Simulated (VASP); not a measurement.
# GaP with r2SCAN + rVV10: from relaxation to properties, part 2 of 7

How well does r2SCAN + rVV10 reproduce what experiment finds for GaP? The cell is relaxed first, and properties follow on it. The start is a cell from a database of measured crystal structures.

VASP 6.6.1, plane waves and PAW; the level of theory is named at each step.

So far, gap on the k-mesh (eV): step 2 (full relaxation (r2SCAN + rVV10)) 1.78.

### 3. Second relaxation

Level of this step: r2SCAN with rVV10; plane waves and PAW (Ga_d, P) (VASP).

A relaxation keeps the plane waves of the cell it began with, so it is repeated from the new cell, on a basis made for it.

Contents of INCAR:

```
SYSTEM = GaP
PREC = Accurate
ENCUT = 400
EDIFF = 1E-06
NELM = 100
ISMEAR = 0
SIGMA = 0.05
LREAL = .FALSE.
ALGO = Normal
METAGGA = R2SCAN
LUSE_VDW = .TRUE.
IVDW_NL = 2
BPARAM = 11.95
CPARAM = 0.0093
LASPH = .TRUE.
NBANDS = 15
LORBIT = 11
LWAVE = .FALSE.
LCHARG = .FALSE.
KPAR = 2
IBRION = 2
NSW = 60
ISIF = 3
EDIFFG = -0.01
```

Contents of POSCAR:

```
GaP
1.0
    0.0000000000      2.7146945537      2.7146945537
    2.7146945537      0.0000000000      2.7146945537
    2.7146945537      2.7146945537      0.0000000000
Ga P
1 1
Direct
    0.0000000000      0.0000000000      0.0000000000
    0.2500000000      0.2500000000      0.2500000000
```

Contents of KPOINTS:

```
Automatic mesh
0
Gamma
7 7 7
0 0 0
```

The projector-augmented-wave data sets are Ga_d and P (PBE family, release 64).

Launch:

```bash
$ mpirun -np 2 vasp_std
```

The program printed:

```text
[banner, memory and clock lines left out]
running    2 mpi-ranks, on    1 nodes
 distrk:  each k-point on    1 cores,    2 groups
 distr:  one band on    1 cores,    1 groups

 POSCAR found type information on POSCAR GaP
 POSCAR found :  2 types and       2 ions
 [... a notice as in an earlier step ...]

 [... a notice as in an earlier step ...]

 LDA part: xc-table for (None), standard interpolation
 POSCAR, INCAR and KPOINTS ok, starting setup
 FFT: planning ... GRIDC
 FFT: planning ... GRID_SOFT
 FFT: planning ... GRID
 WAVECAR not read
 entering main loop
       N       E                     dE             d eps       ncg     rms          rms(c)
Total rVV10 correction in eV:      0.4882326    20.1367708
Total rVV10 correction in eV:      0.4882326    20.1367708
DAV:   1     0.581740552793E+02    0.58174E+02   -0.84390E+03   616   0.153E+03
DAV:   2    -0.178505340446E+02   -0.76025E+02   -0.73187E+02   677   0.282E+02
DAV:   3    -0.231410735264E+02   -0.52905E+01   -0.52715E+01   796   0.638E+01
DAV:   4    -0.232235214333E+02   -0.82448E-01   -0.82436E-01   716   0.868E+00
DAV:   5    -0.232248396318E+02   -0.13182E-02   -0.13181E-02   790   0.926E-01    0.490E+00
Total rVV10 correction in eV:      0.4950925    20.1367720
Total rVV10 correction in eV:      0.4950925    20.1367720
DAV:   6    -0.209512465818E+02    0.22736E+01   -0.60796E-01   780   0.156E+01    0.315E+00
Total rVV10 correction in eV:      0.5055751    20.1367720
Total rVV10 correction in eV:      0.5055751    20.1367720
DAV:   7    -0.209401545245E+02    0.11092E-01   -0.21471E-01   719   0.391E+00    0.168E+00
Total rVV10 correction in eV:      0.5094944    20.1367720
Total rVV10 correction in eV:      0.5094944    20.1367720
DAV:   8    -0.209438163587E+02   -0.36618E-02   -0.97911E-03   719   0.810E-01    0.717E-01
Total rVV10 correction in eV:      0.5113896    20.1367720
Total rVV10 correction in eV:      0.5113896    20.1367720
DAV:   9    -0.209438846996E+02   -0.68341E-04   -0.20259E-03   691   0.447E-01    0.749E-02
Total rVV10 correction in eV:      0.5113123    20.1367720
Total rVV10 correction in eV:      0.5113123    20.1367720
DAV:  10    -0.209438694457E+02    0.15254E-04   -0.14195E-04   769   0.924E-02    0.362E-02
Total rVV10 correction in eV:      0.5115755    20.1367720
Total rVV10 correction in eV:      0.5115755    20.1367720
DAV:  11    -0.209438637818E+02    0.56638E-05   -0.14297E-05   763   0.380E-02    0.518E-03
Total rVV10 correction in eV:      0.5116181    20.1367720
Total rVV10 correction in eV:      0.5116181    20.1367720
DAV:  12    -0.209438610919E+02    0.26899E-05   -0.14909E-06   578   0.107E-02    0.251E-03
Total rVV10 correction in eV:      0.5116218    20.1367720
Total rVV10 correction in eV:      0.5116218    20.1367720
DAV:  13    -0.209438613736E+02   -0.28166E-06   -0.27564E-07   419   0.759E-03
Total rVV10 correction in eV:      0.5116186    20.1367720
Total rVV10 correction in eV:      0.5116186    20.1367720
Total rVV10 correction in eV:      0.5116218    20.1367720
Total rVV10 correction in eV:      0.5116218    20.1367720
   1 F= -.20943861E+02 E0= -.20943861E+02  d E =-.209439E+02
 curvature:   0.00 expect dE= 0.000E+00 dE for cont linesearch  0.000E+00
 trial: gam= 0.00000 g(F)=  0.236E-45 g(S)=  0.133E-04 ort = 0.000E+00 (trialstep = 0.100E+01)
 search vector abs. value=  0.133E-04
 reached required accuracy - stopping structural energy minimisation
```

The job ended after 57 s (2 MPI ranks of Intel Xeon Platinum 8488C (Sapphire Rapids), shared host; peak memory 0.49 GiB).

From OUTCAR (step 3):

```text
  LATTYP: Found a face centered cubic cell.
 ALAT       =     5.4293891074

The static configuration has the point symmetry T_d .

 Found     20 irreducible k-points:

   ENCUT  =  400.0 eV  29.40 Ry    5.42 a.u.   6.26  6.26  6.26*2*pi/ulx,y,z

   NELECT =      18.0000    total number of electrons

 E-fermi :   4.8263

 k-point     1 :       0.0000    0.0000    0.0000
  band No.  band energies     occupation
    ...
      5     -10.3005      2.00000
      6      -8.5467      2.00000
      7       4.5767      2.00000
      8       4.5767      2.00000
      9       4.5767      2.00000
     10       7.0044      0.00000
     11       8.7493      0.00000
     12       8.7494      0.00000
     13       8.7494      0.00000
     14      14.0045      0.00000
    ...

 k-point     2 :       0.1429    0.0000    0.0000
  band No.  band energies     occupation
    ...
      5     -10.3005      2.00000
      6      -8.2637      2.00000
      7       2.6027      2.00000
      8       4.2707      2.00000
      9       4.2707      2.00000
     10       7.4918      0.00000
     11       9.2130      0.00000
     12       9.2130      0.00000
     13       9.7042      0.00000
     14      14.1076      0.00000
    ...

  Total        0.0135559      0.0135559      0.0135559      0.0000000      0.0000000     -0.0000000
  in kB        0.5428071      0.5428071      0.5428071      0.0000000      0.0000000     -0.0000000
  external PRESSURE =       0.5428071 kB  Pullay stress =       0.0000000 kB

 POSITION                                       TOTAL-FORCE (eV/Angst)
 -----------------------------------------------------------------------------------
      0.00000      0.00000      0.00000        -0.000000     -0.000000      0.000000
      1.35735      1.35735      1.35735         0.000000      0.000000     -0.000000
 -----------------------------------------------------------------------------------
    total drift:                               -0.000002     -0.000002     -0.000002

  FREE ENERGIE OF THE ION-ELECTRON SYSTEM (eV)
  ---------------------------------------------------
  free  energy   TOTEN  =       -20.9438613736 eV

  energy  without entropy=      -20.9438613736  energy(sigma->0) =      -20.94386137

[... 7 parts as in an earlier step ...]

[... 6 further parts left out ...]
```

Little changed from the start: no atom moved by 0.005 Å and no cell edge by 0.1 %.

Numbers from this step:

* pressure: 0.05428 GPa
* SCF cycles over all ionic steps: 13

It ends with forces that vanish by symmetry and a pressure of 0.05 GPa. The volume moved by under 0.01 %: the run met its threshold at the first step.

### 4. Density, ELF and potential (r2SCAN + rVV10)

The relaxed cell gets a fresh self-consistent run, on a basis set for its own volume, to fix the density and to check the remaining stress.

Edit INCAR of step 3 so:

```diff
@@ -18,7 +18,5 @@
 LWAVE = .FALSE.
-LCHARG = .FALSE.
-KPAR = 2
-IBRION = 2
-NSW = 60
-ISIF = 3
-EDIFFG = -0.01
+LCHARG = .TRUE.
+ISIF = 2
+LELF = .TRUE.
+LVHAR = .TRUE.
```

POSCAR is that of step 3.

KPOINTS is that of step 3.

Launch:

```bash
$ mpirun -np 2 vasp_std
```

The program printed:

```text
[banner, memory and clock lines left out]
running    2 mpi-ranks, on    1 nodes
 distrk:  each k-point on    2 cores,    1 groups
 distr:  one band on    1 cores,    2 groups

 POSCAR found type information on POSCAR GaP
 POSCAR found :  2 types and       2 ions
 [... a notice as in an earlier step ...]

 [... a notice as in an earlier step ...]

 LDA part: xc-table for (None), standard interpolation
|                                                                             |
|           W    W    AA    RRRRR   N    N  II  N    N   GGGG   !!!           |
|           W    W   A  A   R    R  NN   N  II  NN   N  G    G  !!!           |
|           W    W  A    A  R    R  N N  N  II  N N  N  G       !!!           |
|           W WW W  AAAAAA  RRRRR   N  N N  II  N  N N  G  GGG   !            |
|           WW  WW  A    A  R   R   N   NN  II  N   NN  G    G                |
|           W    W  A    A  R    R  N    N  II  N    N   GGGG   !!!           |
|                                                                             |
|     The number of bands has been changed from the values supplied in        |
|     The orbitals not found in the WAVECAR file will be initialized with     |
|     random numbers, which is usually adequate. For correlated               |
|     calculations, however, you should redo the groundstate calculation.     |
|     I found NBANDS = 15. Now, NBANDS = 16.                                  |
|                                                                             |

 POSCAR, INCAR and KPOINTS ok, starting setup
 FFT: planning ... GRIDC
 FFT: planning ... GRID_SOFT
 FFT: planning ... GRID
 WAVECAR not read
 entering main loop
       N       E                     dE             d eps       ncg     rms          rms(c)
Total rVV10 correction in eV:      0.4882326    20.1367708
DAV:   1     0.554749189723E+02    0.55475E+02   -0.81308E+03   672   0.144E+03
DAV:   2    -0.181069613888E+02   -0.73582E+02   -0.70572E+02   736   0.267E+02
DAV:   3    -0.231537976507E+02   -0.50468E+01   -0.50341E+01   832   0.598E+01
DAV:   4    -0.232235052774E+02   -0.69708E-01   -0.69698E-01   776   0.749E+00
DAV:   5    -0.232248475466E+02   -0.13423E-02   -0.13422E-02   824   0.908E-01    0.489E+00
Total rVV10 correction in eV:      0.4950929    20.1367720
DAV:   6    -0.209513973909E+02    0.22735E+01   -0.58539E-01   784   0.147E+01    0.316E+00
Total rVV10 correction in eV:      0.5055515    20.1367720
DAV:   7    -0.209402006702E+02    0.11197E-01   -0.20640E-01   768   0.366E+00    0.167E+00
Total rVV10 correction in eV:      0.5095399    20.1367720
DAV:   8    -0.209438261484E+02   -0.36255E-02   -0.94030E-03   768   0.756E-01    0.697E-01
Total rVV10 correction in eV:      0.5113676    20.1367720
DAV:   9    -0.209438838693E+02   -0.57721E-04   -0.19080E-03   776   0.430E-01    0.696E-02
Total rVV10 correction in eV:      0.5113085    20.1367720
DAV:  10    -0.209438702873E+02    0.13582E-04   -0.13288E-04   720   0.830E-02    0.356E-02
Total rVV10 correction in eV:      0.5115813    20.1367720
DAV:  11    -0.209438629310E+02    0.73562E-05   -0.13350E-05   888   0.326E-02    0.568E-03
Total rVV10 correction in eV:      0.5116191    20.1367720
DAV:  12    -0.209438606714E+02    0.22596E-05   -0.12183E-06   568   0.891E-03    0.274E-03
Total rVV10 correction in eV:      0.5116226    20.1367720
DAV:  13    -0.209438613076E+02   -0.63616E-06   -0.26705E-07   424   0.702E-03
Total rVV10 correction in eV:      0.5116188    20.1367720
Total rVV10 correction in eV:      0.5116219    20.1367720
   1 F= -.20943861E+02 E0= -.20943861E+02  d E =-.507214E-16
```

Wall time 58 s (2 MPI ranks); peak memory 0.39 GiB.

From OUTCAR (step 4):

```text
The static configuration has the point symmetry T_d .

 Found     20 irreducible k-points:

   k-points           NKPTS =     20   k-points in BZ     NKDIM =     20   number of bands    NBANDS=     16

   NELECT =      18.0000    total number of electrons

 E-fermi :   4.8470

 k-point     2 :       0.1429    0.0000    0.0000
  band No.  band energies     occupation
    ...
      5     -10.3005      2.00000
      6      -8.2637      2.00000
      7       2.6027      2.00000
      8       4.2707      2.00000
      9       4.2707      2.00000
     10       7.4918      0.00000
     11       9.2130      0.00000
     12       9.2131      0.00000
     13       9.7042      0.00000
     14      14.1076      0.00000
    ...

 k-point     3 :       0.2857    0.0000    0.0000
  band No.  band energies     occupation
    ...
      5     -10.2984      2.00000
      6      -7.4836      2.00000
      7      -0.0612      2.00000
      8       3.7524      2.00000
      9       3.7525      2.00000
     10       7.0131      0.00000
     11       9.7118      0.00000
     12       9.7119      0.00000
     13      12.0867      0.00000
     14      14.2595      0.00000
    ...

  Total        0.0125169      0.0125169      0.0125169      0.0000000      0.0000000     -0.0000000
  in kB        0.5012022      0.5012022      0.5012022      0.0000000      0.0000000     -0.0000000
  external PRESSURE =       0.5012022 kB  Pullay stress =       0.0000000 kB

 POSITION                                       TOTAL-FORCE (eV/Angst)
 -----------------------------------------------------------------------------------
      0.00000      0.00000      0.00000        -0.000000     -0.000000     -0.000000
      1.35735      1.35735      1.35735         0.000000      0.000000      0.000000
 -----------------------------------------------------------------------------------
    total drift:                               -0.000002     -0.000002     -0.000002

  FREE ENERGIE OF THE ION-ELECTRON SYSTEM (eV)
  ---------------------------------------------------
  free  energy   TOTEN  =       -20.9438613076 eV

  energy  without entropy=      -20.9438613076  energy(sigma->0) =      -20.94386131

[... 12 parts as in an earlier step ...]

[... 1 further part left out ...]
```

This step gave:

| Quantity | Value |
| --- | --- |
| SCF cycles | 13 |
| bands | 16 |
| Fermi energy | 4.847 eV |
| pressure | 0.05012 GPa |

Valence electrons inside each PAW sphere by angular momentum. Sphere charges, by row:

```tsv
atom	s (e)	p (e)	d (e)	tot (e)
Ga1	0.831	0.859	10.02	11.71
P2	1.007	1.545	0	2.553
```

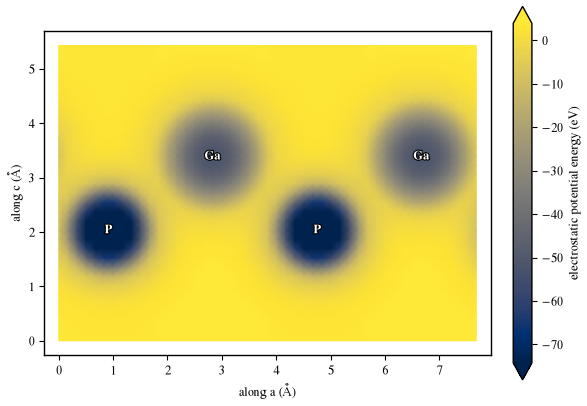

Electrostatic potential energy in the ac plane of a cell with a along [110], b along [-110] and c along [001] of the cube at fractional y = 0.000, with atoms of Ga and P within 0.2 Å of it. With pseudopotentials it is smooth inside the atoms' cores, unlike the true potential. The map starts off the cell's origin, so that atoms lie inside it.

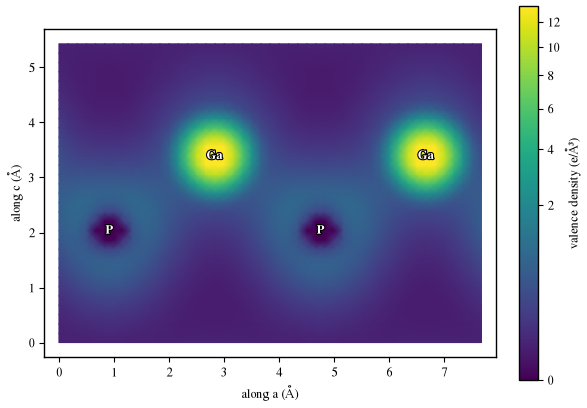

Valence density in the ac plane of a cell with a along [110], b along [-110] and c along [001] of the cube at fractional y = 0.000, with atoms of Ga and P within 0.2 Å of it. It is the smooth field of the valence electrons, not physical close to the nuclei. The map starts off the cell's origin, so that atoms lie inside it. The colour scale is stretched toward low values.

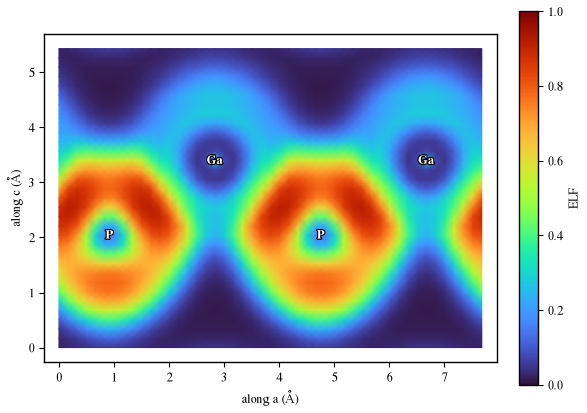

ELF in the ac plane of a cell with a along [110], b along [-110] and c along [001] of the cube at fractional y = 0.000, with atoms of Ga and P within 0.2 Å of it. It is the smooth field of the valence electrons, not physical close to the nuclei. The map starts off the cell's origin, so that atoms lie inside it.

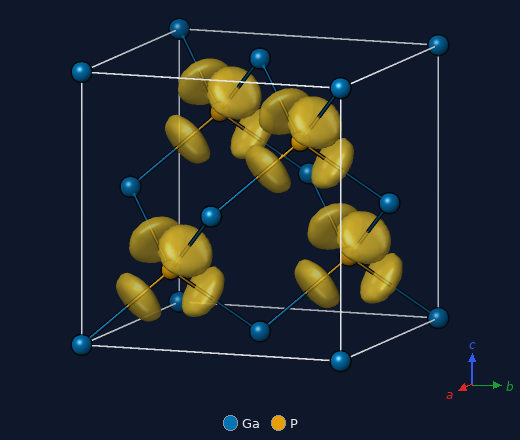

Surface of ELF = 0.83. Bonds to atoms that aren't drawn are left out.

In this run the pressure is 0.05 GPa, small enough to go on.

[end of part 2 of 7]

[Lines on the potential files, build, host, timing and source positions are cut from VASP's logs without a mark.]

[Logs are printed without paths, hosts, clocks, repeated set-up lines and the standing remarks that a program may print on its own settings, such as how far it seeks lower states.]

[Hosts, paths, dates, database ids (printed as entryN), source tags and the programs' standing remarks are cut or masked in the printed files.]

[A measured line is paired with the nearest computed mode of its activity, which favours agreement.]

[In band tables of VASP the shares of atoms and orbitals are scaled to a sum of 1 inside the atoms' spheres.]
